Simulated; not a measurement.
# Al2O3 (R-3c): Ta_Al, q = +2, part 2 of 2

One charge state (+2) of a substitutional impurity in Al2O3 (R-3c), run in a cell of 80 host atoms with 1 Al taken out and 1 Ta put in.

Plane-wave PAW DFT, PBEsol; relaxation and single points of a defect supercell at fixed charge in a uniform background.

So far: Set-up; Relaxing the atoms, PBEsol.

## Step 3: Single point

Level of this step: plane-wave PAW DFT, PBEsol; single point of a charged defect supercell on the structure relaxed with PBEsol; PAW set soft_1.

Defect states can disperse in a cell of this size, so the energy is taken again at a 2×2×2 shifted mesh, on the relaxed structure. This run also reports how far each state near the gap is spread.

The sampling is now a 2×2×2 shifted mesh.

qp2.point/input.yaml

```yaml
crystal:
  checkpoint: "../qp2.relax.run"
  host: checkpoint
total_charge: 2
basis:
  ecutwfc: 420
  xc_grid: 2
hamiltonian:
  xc: pbesol
  pseudopotentials: { kind: paw, paw: { folder: soft_1 }, xc_functional: pbe }
kpoints:
  mp_grid: { grid: [2, 2, 2], shift: [0.5, 0.5, 0.5] }
scf:
  occupations: { method: fermi_dirac, width: 0.01 }
  max_iter: 60
output:
  forces: true
  eigenvalues: true
  charged_corrections:
    epsilon: [3.29, 3.29, 3.26]
    static_epsilon: [9.66, 9.66, 11.75]
    defect_position: [0.426023, 0.426023, 0.426023]
  eigenstates: { localisation: true }
  populations: true
  band_densities: [{ bands: [v1, v1] }, { bands: [c1, c1] }]
  write_density: true
  write_potential: true
  volumetric_format: npy
checkpoint:
  read: "../qp2.relax.run"
  write: "../qp2.point.run"
  compress: false
  write_wavefunctions: false
  write_every: 100000
```

Started as:

```
$ dft run input.yaml --threads 4 --pin off --max-ram 7536MiB --backend cpu --events-out ev --progress --plain --runs-dir out
```

Numbers of over 12 decimals in the logs are rounded to 6 here.

What it wrote:

```text
[...]
Warning: at least one further symmetry operation maps every atom of the structure, as the run holds it, onto an atom to within 2.00e-5 (fractional), and is not used: no operation is sought that the atoms, as the run holds them, miss by more than 2.00e-5, [...]
crystal.checkpoint: the structure is that of <dir>, a `relax` run, at its step 5: its result, under pbesol at a charge of 2 e; 80 atoms read, 0 with a starting moment; crystal.structure_sha256 for this input is
[...]
Crystal: 80 atoms, lattice volume = 684.717 Å³
Basis set: ecut = 420 eV, 13355 PW (Γ), exchange–correlation on 144×144×144 points (8 copies of the dense FFT grid, shifted against one another)
Bands: 276, of which v1, the nominal top of the filled ones, is band 196 counted from 1 (195 counted from 0)
Symmetry: 1 space group operations
[...]
k-points: 4 of 8 (time reversal used)
[...]
iter 1 solved again at ethr=2.21e-7 eV; its pass at ethr=3.10e-3 eV (dr2=8.68e-4 eV) is discarded
[...]
SCF iter   6: F=-53133.039912 eV  HF=-53133.039912 eV  |F-HF|=1.31e-10  |Δ(HF+E_count)|=   2.52e-9  Δρ=5.60e-7  dr2=2.14e-9  ethr=6.42e-12  ⟨swp⟩=8.2  Hψ=6870  notcnv=0
SCF 1 converged in 6 iterations: F = -53133.039912 eV  dr2 = 2.14e-9
[...]
SCF converged after 6 iterations
Free energy (F): -53133.039912 eV
[...]
Internal energy: -53133.039912 eV  (E = F + TS)
E sigma→0 (E₀):  -53133.039912 eV
Fermi energy:    9.881967 eV
[...]
--- Forces (eV/Å), atoms counted from 1 ---
  atom   1  Al     0.00013902     0.00033177     0.00631335
  atom   2  Ta    -0.00001248    -0.00059792    -0.00987828
  [... 15 atoms left out ...]
  atom  18  O     -0.00401950     0.00786185     0.00432580
  [... 1 atom left out ...]
  atom  20  O     -0.00423519     0.00182918     0.00153588
  [... 4 atoms left out ...]
  atom  25  O      0.00860871    -0.00012181     0.00415348
  atom  26  O      0.00399639     0.00306643     0.00135388
  [... 20 atoms left out ...]
  atom  47  O     -0.00469477    -0.00732334     0.00423203
  [... 1 atom left out ...]
  atom  49  O      0.00048803    -0.00466198     0.00158448
  [... 3 atoms left out ...]
  atom  53  Al    -0.00028113    -0.00067056     0.00788633
  [... 9 atoms left out ...]
  atom  63  Al     0.00064563    -0.00048875     0.00805698
  [... 17 atoms left out ...]
  max |Σ_I F_I| component: 7.86e-7 eV/Å
[...]
F Makov-Payne    = n/a  (the rows are of the electrons' constant alone; dft place-levels tells what screens the charge)
[...]
--- Band table (eV) ---
[...]
[... further k-points left out ...]
--- Löwdin populations: 80 sites ---
  site symbol       q [e]
     0     Al      1.7277
     1     Ta     11.2208
  [... 15 atoms left out ...]
    17      O      6.6871
  [... 1 atom left out ...]
    19      O      6.6249
  [... 4 atoms left out ...]
    24      O      6.6870
    25      O      6.6248
  [... 20 atoms left out ...]
    46      O      6.6870
  [... 1 atom left out ...]
    48      O      6.6249
  [... 3 atoms left out ...]
    52     Al      1.7414
  [... 9 atoms left out ...]
    62     Al      1.7414
  [... 17 atoms left out ...]
  spilling = 0.007559 (of n_electrons = 392.000000)
--- Band densities, each state counted as filled ---
  window                                       electrons  max residual (eV)  cut levels
  bands: [v1, v1]                               2.000000             3.1e-9           0
  bands: [c1, c1]                               2.000000             1.6e-5           0
```

The job ended after 74 s (4 threads of Arm Neoverse V1, shared host; peak memory 3.6 GiB; 4.8 min of CPU time).

The column dr2 measures how far the density is from self-consistency, as an energy; F and HF (Harris–Foulkes) agree once it is small.

Under PBEsol at a 2×2×2 shifted mesh the largest force component on this structure is 0.02 eV/Å.

States next to the filling edge at the first k-point, on the run's own zero (eigenstates.tsv). The participation number counts the atoms that a state is spread over, of 80; bands count from 0.

```tsv
spin	band	energy (eV)	occupation	participation	largest share on	share
both	190	7.596	2.00	37.1	O15	0.06
both	191	7.626	2.00	41.0	O48	0.05
both	192	7.626	2.00	37.5	O39	0.05
both	193	7.665	2.00	28.3	O19	0.06
both	194	7.795	2.00	42.6	O39	0.04
both	195	7.815	2.00	44.6	O37	0.04
both	196	11.959	0.00	2.8	Ta2	0.58
both	197	11.974	0.00	2.8	Ta2	0.58
both	198	12.036	0.00	2.8	Ta2	0.58
both	199	14.214	0.00	78.2	Al1	0.02
both	200	15.694	0.00	76.8	Al1	0.02
```

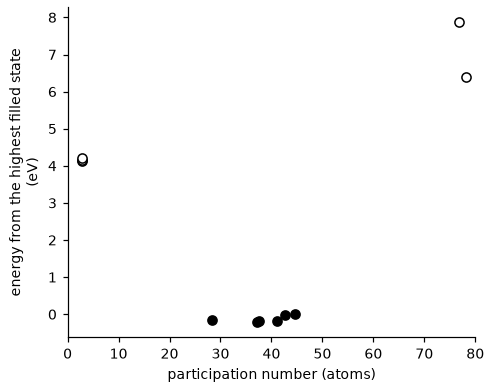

States next to the filling edge at the first k-point: energy against spread. Filled marks are occupied, open marks empty.

Under PBEsol at the first k-point of a 2×2×2 shifted mesh, the highest filled state is spread over 45 of 80 atoms, and the lowest empty one, 4.14 eV above it, is spread over 3 of 80 atoms.

Valence electrons by atom (Löwdin), nearest atoms first, with the excess over far atoms of the same element, which can also hold differences between inequivalent host sites (the log counts sites from 0):

```tsv
atom	distance from the centre (Å)	electrons	excess
Ta2	0.04	11.221	-
O49	1.92	6.625	-0.142
O26	1.92	6.625	-0.142
O20	1.92	6.625	-0.142
O18	2.01	6.687	-0.080
O47	2.01	6.687	-0.080
O25	2.01	6.687	-0.080
Al1	2.78	1.728	0.000
```

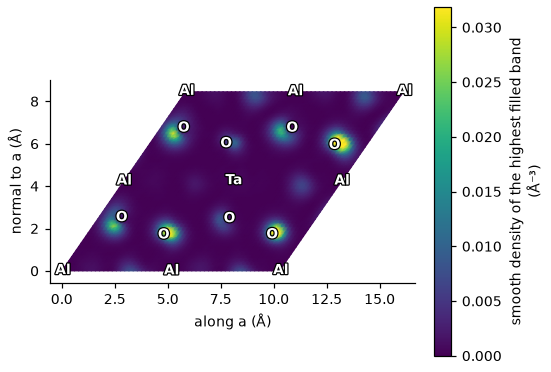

Smooth density of the highest filled band in the ac plane at fractional y = 0.426, through the centre, with atoms of Ta and O and Al within 0.45 Å of it.

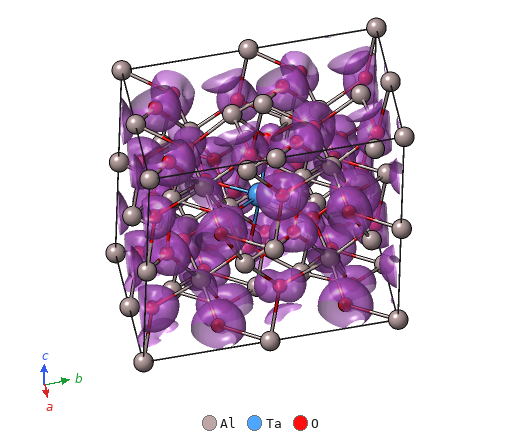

Surface of smooth density of the highest filled band = 0.0064 Å⁻³, which holds about 70 % of the integral of its size. Bonds to atoms that aren't drawn are left out.

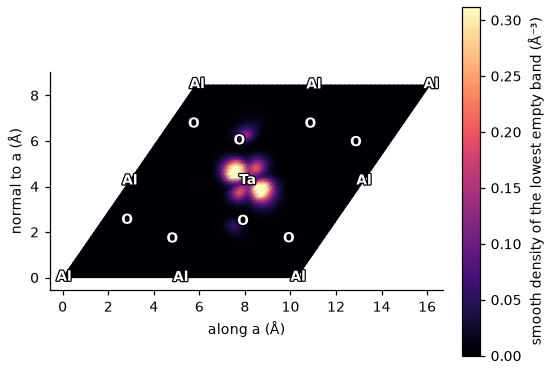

Smooth density of the lowest empty band in the ac plane at fractional y = 0.426, through the centre, with atoms of Ta and O and Al within 0.45 Å of it.

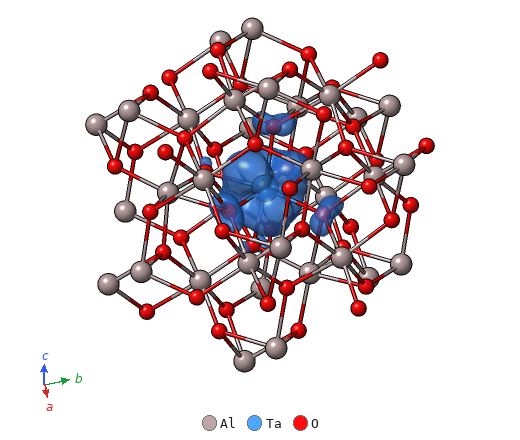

Surface of smooth density of the lowest empty band = 0.041 Å⁻³, which holds about 70 % of the integral of its size. Atoms within 5.5 Å of the centre are drawn.

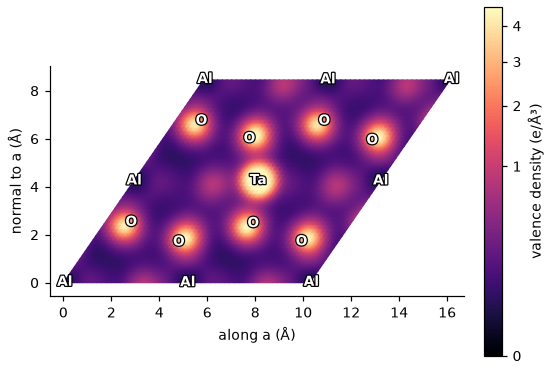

Valence density in the ac plane at fractional y = 0.426, through the centre, with atoms of Ta and O and Al within 0.45 Å of it. It is the smooth field of the valence electrons, not physical close to the nuclei. The colour scale is stretched toward low values.

From the caveats of place-levels on the PBEsol run of this state at a 2×2×2 shifted mesh, each cut to its opening words:

- charge +2: it parts from the run that its charge is read beside by 2 carriers, of which the mean alone is read, by its potential at epsilon [3.29, 3.29, 3.26], taken for [...]

## Step 4: Results

| Quantity | Value |
| --- | --- |
| charge | +2 |
| total moment | none, the run has no spin polarisation |
| energy gained in the first finished relaxation of this state as set up | 4.07 eV, from the randomly displaced start |
| largest displacement from the ideal sites | 0.13 Å |
| neighbours of Ta2 | O 1.90, O 1.90, O 1.90, O 2.04, O 2.04, O 2.04 Å |
| correction by place-levels, image charge and alignment (PBEsol) | 1.60 eV |
| move of Ta2 off its site | 0.03 Å |
| highest filled state at the first k-point | spread over 45 of 80 atoms |
| lowest empty state at the first k-point | 4.14 eV above it, spread over 3 of 80 atoms |

**Reading.** At charge +2 the cell relaxes by 4.07 eV from its start (a figure that depends in part on that start) in its first finished relaxation; after the last one (PBEsol) atoms stand up to 0.13 Å from the ideal sites; at the first k-point the highest filled state is spread over 45 of 80 atoms and the lowest empty one lies 4.14 eV above it. place-levels (PBEsol) holds charge +2 at 0 μB, and puts (+2/+1) at 3.52 eV above the valence top, with a gap of 6.04 eV. The energy fell by 4.074 eV from the randomly displaced start; against the sites as typed, Al1 ends farthest off, by 0.13 Å, once the mean shift is taken out. Against a neutral run at the same places, place-levels reads the difference in charge as narrow (1.36 Å where it is widest against the cell, wide from 1.36 Å); the carrier so read can be that of either run. What this leaves open: PBEsol makes the gap too small and tends to spread out bound carriers; spin–orbit coupling, which can matter with heavy atoms, is left out.

[Logs are printed without paths, hosts, clocks, repeated set-up lines and the standing remarks that a program may print on its own settings, such as how far it seeks lower states.]

[Hosts, paths, dates, database ids (printed as entryN), source tags and the programs' standing remarks are cut or masked in the printed files.]

[A defect's name tells the site on which it was built; relaxed atoms can leave that site.]

[For some hosts the program warned that the k-mesh of the response run may be too coarse for force constants and the static dielectric constant; such warnings are not shown here.]
